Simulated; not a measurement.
# Vibrational modes of NbH₂

NbH₂ in the cubic space group Fm3̄m. Drawn are two of the zone-centre modes. The arrows give direction and relative size of each atom's displacement. Modes computed with PBEsol by linear response (a plane-wave cutoff of 1007 eV and 12 × 12 × 12 k-points).

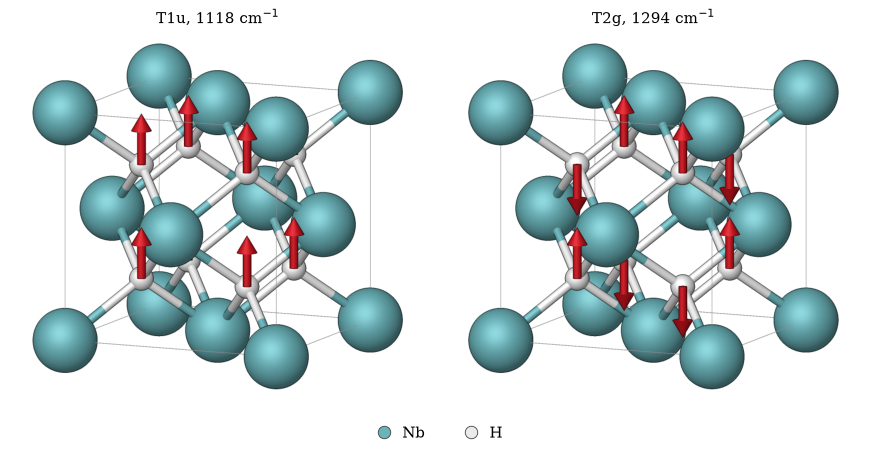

- The T1u mode at 1118 cm⁻¹ is threefold, so the motion can also point elsewhere; in it H has 98 % of the kinetic energy.
- The T2g mode at 1294 cm⁻¹ is threefold, so the motion can also point elsewhere; in it only H atoms move.

Run time: 10 s on 4 threads of Arm Neoverse V1, shared host (DFPT phonons, PBEsol, NbH2, 3 atoms, k-mesh 12×12×12, cutoff 1006.8 eV).
